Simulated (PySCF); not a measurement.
# ClF (chlorine monofluoride) at BLYP/cc-pVTZ

What is the energy change on altering one bond length of ClF (chlorine monofluoride) at BLYP/cc-pVTZ? 

The results are computed with PySCF 2.14.0.

2 further runs of the same task are left out: 2 set aside as unsound or not needed.

**Measured values to compare with.**

From NIST CCCBDB, for the gas: dipole moment 0.88 D.

The runs below are set against these values where they give the same quantity.

## Step 1: The structure to begin with

ClF has 2 atoms, charge 0, and is taken as a singlet. SMILES: `FCl`. Geometry: relaxed at PBE0-D4/def2-TZVP.

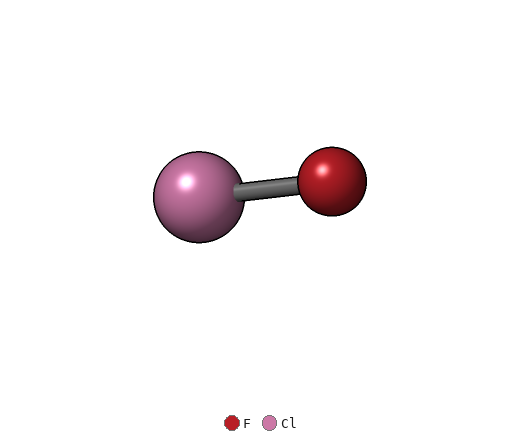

The structure, seen from a chosen angle (fluorine red, chlorine pink).

## Step 2: The energy at BLYP/cc-pVTZ

The input, start.xyz:

```xyz
2
ClF
F      0.000000     0.000000     0.031290
Cl     0.000000     0.000000     1.650960
```

The input, job.py:

```python
from pyscf import gto, dft

system = gto.Mole()
system.atom = 'start.xyz'
system.basis = 'cc-pvtz'
system.verbose = 4
system.charge = 0
system.max_memory = 1860
system.build()

myscf = dft.RKS(system)
myscf.xc = 'blyp'
myscf.grids.level = 5
myscf.conv_tol = 1e-10
myscf.kernel()
if not myscf.converged:
    myscf = myscf.newton().run(myscf.mo_coeff, myscf.mo_occ)

e_tot = myscf.e_tot
print('E(%s) = %.9f' % ('BLYP', e_tot))
```

Launch:

```console
$ OMP_NUM_THREADS=1 python job.py
```

Log:

```text
PySCF version 2.14.0

[INPUT] num. atoms = 2
[INPUT] num. electrons = 26
[INPUT] charge = 0
[INPUT] spin (= nelec alpha-beta = 2S) = 0
[INPUT] symmetry False subgroup None
[INPUT] Mole.unit = angstrom
[INPUT] Symbol           X                Y                Z      unit          X                Y                Z       unit  Magmom
[INPUT]  1 F      0.000000000000   0.000000000000   0.031290000000 AA    0.000000000000   0.000000000000   0.059129530438 Bohr   0.0
[INPUT]  2 Cl     0.000000000000   0.000000000000   1.650960000000 AA    0.000000000000   0.000000000000   3.119862242612 Bohr   0.0

nuclear repulsion = 49.9880304449425
number of shells = 18
number of NR pGTOs = 101
number of NR cGTOs = 64
basis = cc-pvtz
ecp = {}

******** <class 'pyscf.dft.rks.RKS'> ********
method = RKS
initial guess = minao
damping factor = 0
level_shift factor = 0
DIIS = <class 'pyscf.scf.diis.CDIIS'>
diis_start_cycle = 1
diis_space = 8
diis_damp = 0
SCF conv_tol = 1e-10
SCF conv_tol_grad = None
SCF max_cycles = 50
direct_scf = True
direct_scf_tol = 1e-13
XC library pyscf.dft.libxc version 7.0.0
    S. Lehtola, C. Steigemann, M. J.T. Oliveira, and M. A.L. Marques.,  SoftwareX 7, 1–5 (2018)
XC functionals = blyp
    A. D. Becke.,  Phys. Rev. A 38, 3098 (1988)
    C. Lee, W. Yang, and R. G. Parr.,  Phys. Rev. B 37, 785 (1988)
    B. Miehlich, A. Savin, H. Stoll, and H. Preuss.,  Chem. Phys. Lett. 157, 200 (1989)
radial grids:
    Treutler-Ahlrichs [JCP 102, 346 (1995); DOI:10.1063/1.469408] (M4) radial grids

becke partition: Becke, JCP 88, 2547 (1988); DOI:10.1063/1.454033
pruning grids: <function nwchem_prune>
grids dens level: 5
symmetrized grids: False
atomic radii adjust function: <function treutler_atomic_radii_adjust>
small_rho_cutoff = 0
Set gradient conv threshold to 1e-05
Initial guess from minao.
tot grids = 86928
init E= -560.179619957645
  HOMO = -0.298480451992797  LUMO = -0.149719155061625  gap/eV = 4.04800
cycle= 1 E= -559.987379400695  delta_E= 0.192  |g|= 0.419  |ddm|= 1.21
  HOMO = -0.237475046107651  LUMO = -0.120062793443118  gap/eV = 3.19495
cycle= 2 E= -559.84830827809  delta_E= 0.139  |g|=    1  |ddm|= 0.551
  HOMO = -0.272772341476499  LUMO = -0.146005980437158  gap/eV = 3.44949
cycle= 3 E= -560.011532062212  delta_E= -0.163  |g|= 0.097  |ddm|= 0.444
  HOMO = -0.277461344642338  LUMO = -0.146832600097223  gap/eV = 3.55459
cycle= 4 E= -560.013403108566  delta_E= -0.00187  |g|= 0.0277  |ddm|= 0.0688
  HOMO = -0.277836566801022  LUMO = -0.147042439460696  gap/eV = 3.55909
cycle= 5 E= -560.013589758561  delta_E= -0.000187  |g|= 0.00465  |ddm|= 0.0166
  HOMO = -0.277141039757889  LUMO = -0.146483251881454  gap/eV = 3.55538
cycle= 6 E= -560.013594466048  delta_E= -4.71e-06  |g|= 0.00109  |ddm|= 0.00353
  HOMO = -0.27728989141416  LUMO = -0.146663347627817  gap/eV = 3.55453
cycle= 7 E= -560.013594627623  delta_E= -1.62e-07  |g|= 0.000286  |ddm|= 0.000659
  HOMO = -0.277261836917907  LUMO = -0.146637905495167  gap/eV = 3.55446
cycle= 8 E= -560.013594647347  delta_E= -1.97e-08  |g|= 8.65e-06  |ddm|= 0.000199
  HOMO = -0.277263590061171  LUMO = -0.146639788582595  gap/eV = 3.55445
cycle= 9 E= -560.013594647363  delta_E= -1.59e-11  |g|= 1.03e-06  |ddm|= 8.09e-06
  HOMO = -0.277263298564743  LUMO = -0.146639487880922  gap/eV = 3.55445
Extra cycle  E= -560.013594647363  delta_E= -6.82e-13  |g|= 2.31e-06  |ddm|= 2.11e-06
converged SCF energy = -560.013594647363
E(BLYP) = -560.013594647
```

Wall time 3.6 s (1 thread of Arm Neoverse V2, shared host); peak memory 0.3 GiB.

## Step 3: The distorted shape, same level

The input, calc.py:

```python
from pyscf import gto, dft

mol = gto.Mole()
mol.atom = 'F -0.000000 -0.000000 -0.454640; Cl 0.000000 0.000000 1.650960'
mol.verbose = 3
mol.basis = 'cc-pvtz'
mol.max_memory = 1860
mol.build()

ks = dft.RKS(mol)
ks.xc = 'blyp'
ks.grids.level = 5
ks.conv_tol = 1e-10
ks.kernel()
if not ks.converged:
    ks = ks.newton().run(ks.mo_coeff, ks.mo_occ)

etot = ks.e_tot
print('E(%s) = %.9f' % ('BLYP', etot))
```

Launch:

```console
$ OMP_NUM_THREADS=1 python calc.py
```

Log:

```text
converged SCF energy = -559.975390402868
E(BLYP) = -559.975390403
```

Run time: 3.9 s. Hardware: 1 thread of Arm Neoverse V2, shared host; peak memory 0.3 GiB.

## Step 4: Outcome

At BLYP/cc-pVTZ:

| quantity | value |
| --- | --- |
| first shape: total energy | -560.01359 Eh |
| first shape: dipole moment | 0.82 D |
| first shape: HOMO energy | -7.54 eV |
| first shape: LUMO energy | -3.99 eV |
| first shape: HOMO–LUMO gap | 3.55 eV |
| distorted shape: total energy | -559.97539 Eh |
| distorted shape: dipole moment | 1.63 D |
| distorted shape: HOMO energy | -8.55 eV |
| distorted shape: LUMO energy | -7.62 eV |
| distorted shape: HOMO–LUMO gap | 0.93 eV |
| energy change with the F1–Cl2 bond stretched from 1.620 to 2.106 Å | 1.040 eV |

In words: With the F1–Cl2 bond stretched from 1.620 to 2.106 Å the energy rises by 1.04 eV (24 kcal/mol). The first shape isn't relaxed at this level, so the change isn't measured from a minimum. The measured dipole moment is 0.88 D (NIST CCCBDB); the computed value is 0.06 D (7 %) too low.
